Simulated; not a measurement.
# Nudged elastic band, with input and output: Tl4Se3 (part 1 of 3)

The run: nudged elastic band of Tl4Se3 (defect cell, 7 atoms in the cell). Method and program: DFT with LDA, PAW plane waves, no spin polarisation.

The structure derives from an entry of the Crystallography Open Database.

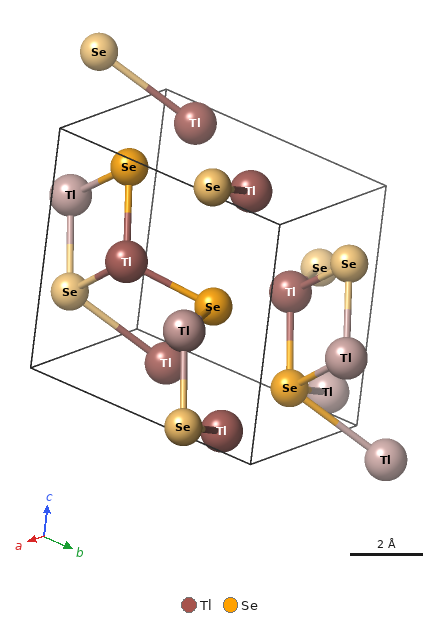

Fig. 1: The structure as given in the input (ball-and-stick view of the cell of the calculation, seen slightly off an axis; neighbours outside the cell are drawn fainter).

## Input
```yaml
crystal:
  lattice:
    - [-4.064043, 4.064043, 3.547169]
    - [4.064043, -4.064043, 3.547169]
    - [4.064043, 4.064043, -3.547169]
  atoms:
    - { symbol: Tl, position: [0.24905765, 0.25295958, -0.00032766] }
    - { symbol: Tl, position: [0.75038145, 0.74836898, -0.00286241] }
    - { symbol: Tl, position: [0.75173605, 0.24882963, 0.50289774] }
    - { symbol: Tl, position: [0.24977452, 0.75277352, 0.49809063] }
    - { symbol: Se, position: [0.68192481, 0.18072957, 0.85850747] }
    - { symbol: Se, position: [0.3180836, 0.82969946, 0.13904176] }
    - { symbol: Se, position: [0.81958584, 0.67730616, 0.49932337] }
kpoints:
  mp_grid: { grid: [3, 3, 3] }
magnetization:
  spin_polarized: false
scf:
  occupations: { method: cold, width: 0.15 }
hamiltonian:
  pseudopotentials: { kind: paw }
  xc: lda
basis:
  ecutwfc: 420
neb:
  images: 3
  relax_end_points: true
  climbing: true
  f_tol: 0.05
  max_iterations: 40
  order_check: false
  final_atoms:
    - { symbol: Tl, position: [0.24905765, 0.25295958, -0.00032766] }
    - { symbol: Tl, position: [0.75038145, 0.74836898, -0.00286241] }
    - { symbol: Tl, position: [0.75173605, 0.24882963, 0.50289774] }
    - { symbol: Tl, position: [0.24977452, 0.75277352, 0.49809063] }
    - { symbol: Se, position: [0.68192481, 0.18072957, 0.85850747] }
    - { symbol: Se, position: [0.1806346, 1.32396937, 0.49655019] }
    - { symbol: Se, position: [0.81958584, 0.67730616, 0.49932337] }
```

Command:
```bash
dft run input.yaml --threads 4 --pin off --max-ram 8192MiB --backend cpu --events-out ev --progress --plain --runs-dir out
```

## Output
```
Warning: neb: disabling space-group detection — the band's intermediate images generally break the endpoint symmetry, so no spatial operation reduces the k-mesh or symmetrises the density, except that a semilocal band can use its path's symmetry ahead of convergence; time reversal is kept, so that k and −k are solved as one point where they differ and the mesh holds both, and exact exchange and, on two spinor components, a DFT+U term hold to it where the run has them: on two components no moment then forms, and a state that bears one, which a typed moment (crystal.atoms[].spin; refused beside efield: under a hybrid functional) reaches, can lie lower, under hf by electronvolts; crystal.symmetry.detect: false (a key that needs symmetry detection or time reversal refuses this as the deck is read) with time_reversal: false beside it drops time reversal too
Engine: dft, x86_64-unknown-linux-gnu
Pseudopotentials: kind: paw
Pseudopotential: Tl, paw, valence charge 13, recommended cutoff 420 eV (normal), Tl.paw
Pseudopotential: Se, paw, valence charge 16, recommended cutoff 420 eV (normal), Se.paw
Functional definition: SPW92
  exchange = slater_x
  correlation = pw_c
parallel-image band execution: 3 concurrent image workers
NEB image 0
Crystal: 7 atoms, lattice volume = 234.346 Å³
Basis set: ecut = 420 eV, 4599 PW (Γ)
Bands: 60, of which v1, the nominal top of the filled ones, is band 50 counted from 1 (49 counted from 0)
Symmetry: 1 space group operations
k-points: 14 of 27 (time reversal used)
Non-local potential: Tl, projectors of the file, l = 0: 2, l = 1: 2, l = 2: 2, l = 3: 1
Non-local potential: Se, projectors of the file, l = 0: 2, l = 1: 2, l = 2: 3, l = 3: 1
PAW form: soft (Blöchl's): semilocal exchange-correlation on the pseudo side does not see the compensation charge
PAW frozen core: Tl, regenerated for the run's functional, and the local potential with it (the file was generated under x = pbe(κ = 0.804, μ = 0.2195149727645171), c = pbe(β = 0.06672455060314922))
PAW frozen core: Se, regenerated for the run's functional, and the local potential with it (the file was generated under x = pbe(κ = 0.804, μ = 0.2195149727645171), c = pbe(β = 0.06672455060314922))
PAW one-centre angular grid: Tl, 590 points (default); XC on 64 Gauss nodes
PAW one-centre angular grid: Se, 590 points (default); XC on 64 Gauss nodes
Initial density: superposition of atomic densities (neutral atoms: chi_scale 0, normalization atom), corrected by the library's trained network
Initial wavefunctions: pseudopotential atomic-orbital guess
Functional: x = slater, c = lda
SCF iter   1: F=—  HF=-60736.096885 eV  |F-HF|=—  |Δ(HF+E_count)|=         —  Δρ=4.82e-3  dr2=6.58e-2  ethr=1.77e-3  ⟨swp⟩=5.9  Hψ=3234  notcnv=0
preconditioner: auto → LDOS  [metal: Δε(μ)=0.016 eV  Ē_g=11.463 eV  σ=0.150 eV  W_gap=0.08  n_scr=54 (ndim 8)  ℏωp=20.3 eV  f_vac=0.080  D(μ)=6.78/eV (n_scr^D=46)  β→1.0]
SCF iter   2: F=—  HF=-60736.087554 eV  |F-HF|=—  |Δ(HF+E_count)|=   9.33e-3  S|Δr|=    0.00e0  Δρ=3.04e-3  dr2=2.98e-2  ethr=6.58e-5  ⟨swp⟩=2.0  Hψ=1458  notcnv=0
SCF iter   3: F=—  HF=-60736.077736 eV  |F-HF|=—  |Δ(HF+E_count)|=   9.82e-3  S|Δr|=    0.00e0  Δρ=1.10e-3  dr2=7.62e-3  ethr=2.98e-5  ⟨swp⟩=2.1  Hψ=1270  notcnv=0
SCF iter   4: F=—  HF=-60736.076163 eV  |F-HF|=—  |Δ(HF+E_count)|=   1.57e-3  S|Δr|=    0.00e0  Δρ=5.88e-4  dr2=2.24e-3  ethr=7.62e-6  ⟨swp⟩=2.1  Hψ=1208  notcnv=0
SCF iter   5: F=—  HF=-60736.075631 eV  |F-HF|=—  |Δ(HF+E_count)|=   5.31e-4  S|Δr|=    0.00e0  Δρ=3.06e-4  dr2=6.40e-4  ethr=2.24e-6  ⟨swp⟩=2.0  Hψ=1220  notcnv=0
SCF iter   6: F=—  HF=-60736.075468 eV  |F-HF|=—  |Δ(HF+E_count)|=   1.63e-4  S|Δr|=    0.00e0  Δρ=1.05e-4  dr2=7.87e-5  ethr=6.40e-7  ⟨swp⟩=2.1  Hψ=1234  notcnv=0
SCF iter   7: F=—  HF=-60736.075363 eV  |F-HF|=—  |Δ(HF+E_count)|=   1.05e-4  S|Δr|=    0.00e0  Δρ=4.65e-5  dr2=1.41e-5  ethr=7.87e-8  ⟨swp⟩=2.7  Hψ=1240  notcnv=0
SCF iter   8: F=—  HF=-60736.075361 eV  |F-HF|=—  |Δ(HF+E_count)|=   2.17e-6  S|Δr|=    0.00e0  Δρ=1.98e-5  dr2=2.99e-6  ethr=1.41e-8  ⟨swp⟩=2.0  Hψ=1125  notcnv=0
SCF iter   9: F=—  HF=-60736.075360 eV  |F-HF|=—  |Δ(HF+E_count)|=   5.17e-7  S|Δr|=    0.00e0  Δρ=9.27e-6  dr2=5.17e-7  ethr=2.99e-9  ⟨swp⟩=2.1  Hψ=1190  notcnv=0
SCF iter  10: F=-60736.075360 eV  HF=-60736.075360 eV  |F-HF|=4.85e-8  |Δ(HF+E_count)|=   8.75e-8  S|Δr|=    0.00e0  Δρ=3.63e-6  dr2=6.60e-8  ethr=1.00e-10  ⟨swp⟩=2.7  Hψ=2926  notcnv=0
SCF 1 converged in 10 iterations: F = -60736.075360 eV  dr2 = 6.60e-8
  greatest PAW one-centre occupation: 1.000 electrons in one spin orbital (limit 2), on the Se atom at site 4 (counted from 0), in its partial waves of l = 2
NSCF: frozen V_eff on 14 k-points
NEB image 4
SCF iter   1: F=—  HF=-60736.078627 eV  |F-HF|=—  |Δ(HF+E_count)|=         —  Δρ=4.89e-3  dr2=6.93e-2  ethr=1.77e-3  ⟨swp⟩=5.9  Hψ=3237  notcnv=0
preconditioner: auto → LDOS  [metal: Δε(μ)=0.035 eV  Ē_g=11.460 eV  σ=0.150 eV  W_gap=0.15  n_scr=54 (ndim 8)  ℏωp=20.3 eV  f_vac=0.080  D(μ)=6.89/eV (n_scr^D=46)  β→1.0]
SCF iter   2: F=—  HF=-60736.068890 eV  |F-HF|=—  |Δ(HF+E_count)|=   9.74e-3  S|Δr|=    0.00e0  Δρ=3.09e-3  dr2=3.15e-2  ethr=6.93e-5  ⟨swp⟩=2.0  Hψ=1458  notcnv=0
SCF iter   3: F=—  HF=-60736.058688 eV  |F-HF|=—  |Δ(HF+E_count)|=   1.02e-2  S|Δr|=    0.00e0  Δρ=1.12e-3  dr2=8.13e-3  ethr=3.15e-5  ⟨swp⟩=2.0  Hψ=1260  notcnv=0
SCF iter   4: F=—  HF=-60736.057025 eV  |F-HF|=—  |Δ(HF+E_count)|=   1.66e-3  S|Δr|=    0.00e0  Δρ=5.98e-4  dr2=2.35e-3  ethr=8.13e-6  ⟨swp⟩=2.1  Hψ=1205  notcnv=0
SCF iter   5: F=—  HF=-60736.056459 eV  |F-HF|=—  |Δ(HF+E_count)|=   5.66e-4  S|Δr|=    0.00e0  Δρ=3.07e-4  dr2=6.42e-4  ethr=2.35e-6  ⟨swp⟩=2.0  Hψ=1229  notcnv=0
SCF iter   6: F=—  HF=-60736.056290 eV  |F-HF|=—  |Δ(HF+E_count)|=   1.69e-4  S|Δr|=    0.00e0  Δρ=1.10e-4  dr2=9.02e-5  ethr=6.42e-7  ⟨swp⟩=2.1  Hψ=1227  notcnv=0
SCF iter   7: F=—  HF=-60736.056180 eV  |F-HF|=—  |Δ(HF+E_count)|=   1.10e-4  S|Δr|=    0.00e0  Δρ=5.16e-5  dr2=1.81e-5  ethr=9.02e-8  ⟨swp⟩=2.4  Hψ=1108  notcnv=0
SCF iter   8: F=—  HF=-60736.056177 eV  |F-HF|=—  |Δ(HF+E_count)|=   2.86e-6  S|Δr|=    0.00e0  Δρ=2.29e-5  dr2=3.86e-6  ethr=1.81e-8  ⟨swp⟩=2.0  Hψ=1129  notcnv=0
SCF iter   9: F=—  HF=-60736.056176 eV  |F-HF|=—  |Δ(HF+E_count)|=   7.00e-7  S|Δr|=    0.00e0  Δρ=1.02e-5  dr2=5.91e-7  ethr=3.86e-9  ⟨swp⟩=2.0  Hψ=1160  notcnv=0
SCF iter  10: F=-60736.056176 eV  HF=-60736.056176 eV  |F-HF|=4.19e-8  |Δ(HF+E_count)|=   9.86e-8  S|Δr|=    0.00e0  Δρ=3.72e-6  dr2=6.06e-8  ethr=1.00e-10  ⟨swp⟩=3.0  Hψ=2982  notcnv=0
SCF 2 converged in 10 iterations: F = -60736.056176 eV  dr2 = 6.06e-8
[... from here on the iterations of each SCF are left out, up to the last one ...]
NSCF: frozen V_eff on 14 k-points
NEB end point (image 0): max|allowed force component| = 5.754e-1 eV/Å (the criterion of neb.relax_end_points is 1.000e-2)
NEB end point (image 4): max|allowed force component| = 5.498e-1 eV/Å (the criterion of neb.relax_end_points is 1.000e-2)
NEB image 0, for its relaxation
Initial density: handed on by an earlier stage of this run
Initial wavefunctions: those handed on with the density
preconditioner: auto → LDOS  [metal: Δε(μ)=0.008 eV  Ē_g=11.504 eV  σ=0.150 eV  W_gap=0.04  n_scr=54 (ndim 8)  ℏωp=20.3 eV  f_vac=0.080  D(μ)=6.55/eV (n_scr^D=46)  β→1.0]
SCF 3 converged in 2 iterations: F = -60736.075360 eV  dr2 = 4.02e-8
NEB image 0, for its relaxation
preconditioner: auto → LDOS  [metal: Δε(μ)=0.039 eV  Ē_g=11.414 eV  σ=0.150 eV  W_gap=0.17  n_scr=54 (ndim 8)  ℏωp=20.3 eV  f_vac=0.077  D(μ)=7.39/eV (n_scr^D=54)  β→1.0]
SCF 4 converged in 10 iterations: F = -60736.225751 eV  dr2 = 8.65e-8
NEB image 0, for its relaxation
preconditioner: auto → LDOS  [metal: Δε(μ)=0.012 eV  Ē_g=11.419 eV  σ=0.150 eV  W_gap=0.06  n_scr=54 (ndim 8)  ℏωp=20.3 eV  f_vac=0.080  D(μ)=7.41/eV (n_scr^D=54)  β→1.0]
SCF 5 converged in 11 iterations: F = -60736.323174 eV  dr2 = 1.73e-8
NEB image 0, for its relaxation
preconditioner: auto → LDOS  [metal: Δε(μ)=0.010 eV  Ē_g=11.522 eV  σ=0.150 eV  W_gap=0.05  n_scr=54 (ndim 8)  ℏωp=20.3 eV  f_vac=0.088  D(μ)=5.95/eV (n_scr^D=42)  β→1.0]
SCF 6 converged in 9 iterations: F = -60736.355339 eV  dr2 = 6.54e-8
NEB image 0, for its relaxation
preconditioner: auto → LDOS  [metal: Δε(μ)=0.091 eV  Ē_g=11.482 eV  σ=0.150 eV  W_gap=0.38  n_scr=54 (ndim 8)  ℏωp=20.3 eV  f_vac=0.082  D(μ)=2.73/eV (n_scr^D=12)  β→1.0]
SCF 7 converged in 9 iterations: F = -60736.460664 eV  dr2 = 4.74e-8
NEB image 0, for its relaxation
preconditioner: auto → Resta (q_TF=auto, 2.367 Å⁻¹)  ε∞=4.1  [insulator: Δε(μ)=0.385 eV  Ē_g=11.543 eV  σ=0.150 eV  W_gap=1.04  n_scr=54 (ndim 8)  ℏωp=20.3 eV  f_vac=0.087  D(μ)=0.00/eV (n_scr^D=0)  ε∞_Penn≈4.1]
WARN: on these k-points the computed levels leave a gap of 0.2975 eV at the electron count, 2.0 widths of the cold smearing (0.1500 eV); against the step filling of these same bands (every level under the gap full, every level over it empty) smearing changes F+E_penalty+E_count by +7.561 meV and its σ→0 estimate by +1.195 meV; at least one of the two is larger in size than the energy tolerance (0.100 meV). If the cell is an insulator that change is an error of the smearing, and at this level, at the top of the filled bands, its shear elastic constants, zone-centre phonons and relaxations answer as a metal's: set scf.occupations.method: fixed, or keep cold smearing and run again at narrower and narrower scf.occupations.width until the report's smeared_filling.levels[].level_is reads stationary_minimum; where that run still warns of electron_count_residual, narrow to the width which that warning names. If it is a metal, the k-points are too few for this width: use a denser kpoints.mp_grid (more points in kpoints.list, where the deck types one)
SCF 8 converged in 9 iterations: F = -60736.656625 eV  dr2 = 4.15e-8
NEB image 0, for its relaxation
preconditioner: auto → Resta (q_TF=auto, 2.367 Å⁻¹)  ε∞=4.1  [insulator: Δε(μ)=0.764 eV  Ē_g=11.558 eV  σ=0.150 eV  W_gap=1.00  n_scr=54 (ndim 8)  ℏωp=20.3 eV  f_vac=0.091  D(μ)=0.00/eV (n_scr^D=0)  ε∞_Penn≈4.1]
SCF 9 converged in 10 iterations: F = -60736.835547 eV  dr2 = 3.13e-8
NEB image 0, for its relaxation
preconditioner: auto → Resta (q_TF=auto, 2.367 Å⁻¹)  ε∞=4.1  [insulator: Δε(μ)=1.111 eV  Ē_g=11.553 eV  σ=0.150 eV  W_gap=1.00  n_scr=54 (ndim 8)  ℏωp=20.3 eV  f_vac=0.092  D(μ)=0.00/eV (n_scr^D=0)  ε∞_Penn≈4.1]
SCF 10 converged in 8 iterations: F = -60736.921444 eV  dr2 = 9.25e-8
NEB image 0, for its relaxation
preconditioner: auto → Resta (q_TF=auto, 2.367 Å⁻¹)  ε∞=4.1  [insulator: Δε(μ)=1.169 eV  Ē_g=11.590 eV  σ=0.150 eV  W_gap=1.00  n_scr=54 (ndim 8)  ℏωp=20.3 eV  f_vac=0.092  D(μ)=0.00/eV (n_scr^D=0)  ε∞_Penn≈4.1]
SCF 11 converged in 8 iterations: F = -60736.961367 eV  dr2 = 3.62e-8
NEB image 0, for its relaxation
preconditioner: auto → Resta (q_TF=auto, 2.367 Å⁻¹)  ε∞=4.1  [insulator: Δε(μ)=1.050 eV  Ē_g=11.599 eV  σ=0.150 eV  W_gap=1.00  n_scr=54 (ndim 8)  ℏωp=20.3 eV  f_vac=0.092  D(μ)=-0.00/eV (n_scr^D=0)  ε∞_Penn≈4.1]
SCF 12 converged in 7 iterations: F = -60736.986541 eV  dr2 = 4.69e-8
NEB image 0, for its relaxation
preconditioner: auto → Resta (q_TF=auto, 2.367 Å⁻¹)  ε∞=4.1  [insulator: Δε(μ)=0.959 eV  Ē_g=11.604 eV  σ=0.150 eV  W_gap=1.00  n_scr=54 (ndim 8)  ℏωp=20.3 eV  f_vac=0.092  D(μ)=0.00/eV (n_scr^D=0)  ε∞_Penn≈4.1]
SCF 13 converged in 10 iterations: F = -60736.997567 eV  dr2 = 5.49e-10
NEB image 0, for its relaxation
preconditioner: auto → Resta (q_TF=auto, 2.367 Å⁻¹)  ε∞=4.1  [insulator: Δε(μ)=0.996 eV  Ē_g=11.600 eV  σ=0.150 eV  W_gap=1.00  n_scr=54 (ndim 8)  ℏωp=20.3 eV  f_vac=0.092  D(μ)=-0.00/eV (n_scr^D=0)  ε∞_Penn≈4.1]
SCF 14 converged in 9 iterations: F = -60737.001640 eV  dr2 = 1.85e-9
NEB image 0, for its relaxation
preconditioner: auto → Resta (q_TF=auto, 2.367 Å⁻¹)  ε∞=4.1  [insulator: Δε(μ)=1.008 eV  Ē_g=11.594 eV  σ=0.150 eV  W_gap=1.00  n_scr=54 (ndim 8)  ℏωp=20.3 eV  f_vac=0.092  D(μ)=0.00/eV (n_scr^D=0)  ε∞_Penn≈4.1]
SCF 15 converged in 8 iterations: F = -60737.002155 eV  dr2 = 1.92e-9
NEB image 0, for its relaxation
preconditioner: auto → Resta (q_TF=auto, 2.367 Å⁻¹)  ε∞=4.1  [insulator: Δε(μ)=1.000 eV  Ē_g=11.596 eV  σ=0.150 eV  W_gap=1.00  n_scr=54 (ndim 8)  ℏωp=20.3 eV  f_vac=0.092  D(μ)=-0.00/eV (n_scr^D=0)  ε∞_Penn≈4.1]
SCF 16 converged in 7 iterations: F = -60737.002284 eV  dr2 = 2.30e-9
NEB image 0
preconditioner: auto → Resta (q_TF=auto, 2.367 Å⁻¹)  ε∞=4.1  [insulator: Δε(μ)=1.000 eV  Ē_g=11.595 eV  σ=0.150 eV  W_gap=1.00  n_scr=54 (ndim 8)  ℏωp=20.3 eV  f_vac=0.092  D(μ)=-0.00/eV (n_scr^D=0)  ε∞_Penn≈4.1]
SCF 17 converged in 4 iterations: F = -60737.002284 eV  dr2 = 1.07e-10
NSCF: frozen V_eff on 14 k-points
NEB end point (image 0): relaxed in 117 SCF iterations, 0.926924 eV lower, largest move of an atom 0.830 Å; not tested for a saddle point
NEB image 4, for its relaxation
preconditioner: auto → LDOS  [metal: Δε(μ)=0.042 eV  Ē_g=11.502 eV  σ=0.150 eV  W_gap=0.18  n_scr=54 (ndim 8)  ℏωp=20.3 eV  f_vac=0.079  D(μ)=6.73/eV (n_scr^D=46)  β→1.0]
SCF 18 converged in 2 iterations: F = -60736.056176 eV  dr2 = 2.91e-8
NEB image 4, for its relaxation
preconditioner: auto → LDOS  [metal: Δε(μ)=0.041 eV  Ē_g=11.414 eV  σ=0.150 eV  W_gap=0.18  n_scr=54 (ndim 8)  ℏωp=20.3 eV  f_vac=0.076  D(μ)=7.08/eV (n_scr^D=46)  β→1.0]
SCF 19 converged in 9 iterations: F = -60736.219088 eV  dr2 = 4.48e-8
NEB image 4, for its relaxation
preconditioner: auto → LDOS  [metal: Δε(μ)=0.041 eV  Ē_g=11.419 eV  σ=0.150 eV  W_gap=0.19  n_scr=54 (ndim 8)  ℏωp=20.3 eV  f_vac=0.079  D(μ)=4.71/eV (n_scr^D=18)  β→1.0]
SCF 20 converged in 9 iterations: F = -60736.366348 eV  dr2 = 7.35e-8
NEB image 4, for its relaxation
preconditioner: auto → LDOS  [insulator: Δε(μ)=0.128 eV  Ē_g=11.491 eV  σ=0.150 eV  W_gap=0.57  n_scr=54 (ndim 8)  ℏωp=20.3 eV  f_vac=0.086  D(μ)=1.70/eV (n_scr^D=4)  ε∞_Penn≈4.1  β→1.0]
SCF 21 converged in 8 iterations: F = -60736.466112 eV  dr2 = 7.00e-8
NEB image 4, for its relaxation
preconditioner: auto → Resta (q_TF=auto, 2.367 Å⁻¹)  ε∞=4.1  [insulator: Δε(μ)=0.430 eV  Ē_g=11.531 eV  σ=0.150 eV  W_gap=1.05  n_scr=54 (ndim 8)  ℏωp=20.3 eV  f_vac=0.089  D(μ)=0.00/eV (n_scr^D=0)  ε∞_Penn≈4.1]
WARN: on these k-points the computed levels leave a gap of 0.3566 eV at the electron count, 2.4 widths of the cold smearing (0.1500 eV); against the step filling of these same bands (every level under the gap full, every level over it empty) smearing changes F+E_penalty+E_count by +3.955 meV and its σ→0 estimate by -3.043 meV; at least one of the two is larger in size than the energy tolerance (0.100 meV); an earlier such warning, above, says what to do
SCF 22 converged in 9 iterations: F = -60736.698239 eV  dr2 = 1.64e-8
NEB image 4, for its relaxation
preconditioner: auto → Resta (q_TF=auto, 2.367 Å⁻¹)  ε∞=4.1  [insulator: Δε(μ)=0.977 eV  Ē_g=11.561 eV  σ=0.150 eV  W_gap=1.00  n_scr=54 (ndim 8)  ℏωp=20.3 eV  f_vac=0.092  D(μ)=-0.00/eV (n_scr^D=0)  ε∞_Penn≈4.1]
SCF 23 converged in 10 iterations: F = -60736.871383 eV  dr2 = 2.26e-9
NEB image 4, for its relaxation
preconditioner: auto → Resta (q_TF=auto, 2.367 Å⁻¹)  ε∞=4.1  [insulator: Δε(μ)=1.146 eV  Ē_g=11.561 eV  σ=0.150 eV  W_gap=1.00  n_scr=54 (ndim 8)  ℏωp=20.3 eV  f_vac=0.093  D(μ)=-0.00/eV (n_scr^D=0)  ε∞_Penn≈4.1]
SCF 24 converged in 8 iterations: F = -60736.918923 eV  dr2 = 5.00e-8
NEB image 4, for its relaxation
preconditioner: auto → Resta (q_TF=auto, 2.367 Å⁻¹)  ε∞=4.1  [insulator: Δε(μ)=1.146 eV  Ē_g=11.561 eV  σ=0.150 eV  W_gap=1.00  n_scr=54 (ndim 8)  ℏωp=20.3 eV  f_vac=0.093  D(μ)=0.00/eV (n_scr^D=0)  ε∞_Penn≈4.1]
SCF 25 converged in 8 iterations: F = -60736.951244 eV  dr2 = 1.10e-8
NEB image 4, for its relaxation
preconditioner: auto → Resta (q_TF=auto, 2.367 Å⁻¹)  ε∞=4.1  [insulator: Δε(μ)=0.978 eV  Ē_g=11.607 eV  σ=0.150 eV  W_gap=1.00  n_scr=54 (ndim 8)  ℏωp=20.3 eV  f_vac=0.091  D(μ)=-0.00/eV (n_scr^D=0)  ε∞_Penn≈4.1]
SCF 26 converged in 10 iterations: F = -60736.993314 eV  dr2 = 1.79e-9
NEB image 4, for its relaxation
preconditioner: auto → Resta (q_TF=auto, 2.367 Å⁻¹)  ε∞=4.1  [insulator: Δε(μ)=1.036 eV  Ē_g=11.595 eV  σ=0.150 eV  W_gap=1.00  n_scr=54 (ndim 8)  ℏωp=20.3 eV  f_vac=0.092  D(μ)=0.00/eV (n_scr^D=0)  ε∞_Penn≈4.1]
SCF 27 converged in 8 iterations: F = -60736.998498 eV  dr2 = 2.25e-8
NEB image 4, for its relaxation
preconditioner: auto → Resta (q_TF=auto, 2.367 Å⁻¹)  ε∞=4.1  [insulator: Δε(μ)=1.006 eV  Ē_g=11.597 eV  σ=0.150 eV  W_gap=1.00  n_scr=54 (ndim 8)  ℏωp=20.3 eV  f_vac=0.092  D(μ)=0.00/eV (n_scr^D=0)  ε∞_Penn≈4.1]
SCF 28 converged in 8 iterations: F = -60737.002056 eV  dr2 = 3.00e-9
NEB image 4, for its relaxation
preconditioner: auto → Resta (q_TF=auto, 2.367 Å⁻¹)  ε∞=4.1  [insulator: Δε(μ)=1.004 eV  Ē_g=11.596 eV  σ=0.150 eV  W_gap=1.00  n_scr=54 (ndim 8)  ℏωp=20.3 eV  f_vac=0.092  D(μ)=-0.00/eV (n_scr^D=0)  ε∞_Penn≈4.1]
SCF 29 converged in 8 iterations: F = -60737.002257 eV  dr2 = 9.67e-10
```

The run behind this (7 atoms in its input) took 5.8 min on 4 threads of Intel Xeon Platinum 8175M (Skylake/Cascade Lake), with a peak memory of 1.2 GiB. The host was shared, so the time is rough. The program was a development build.
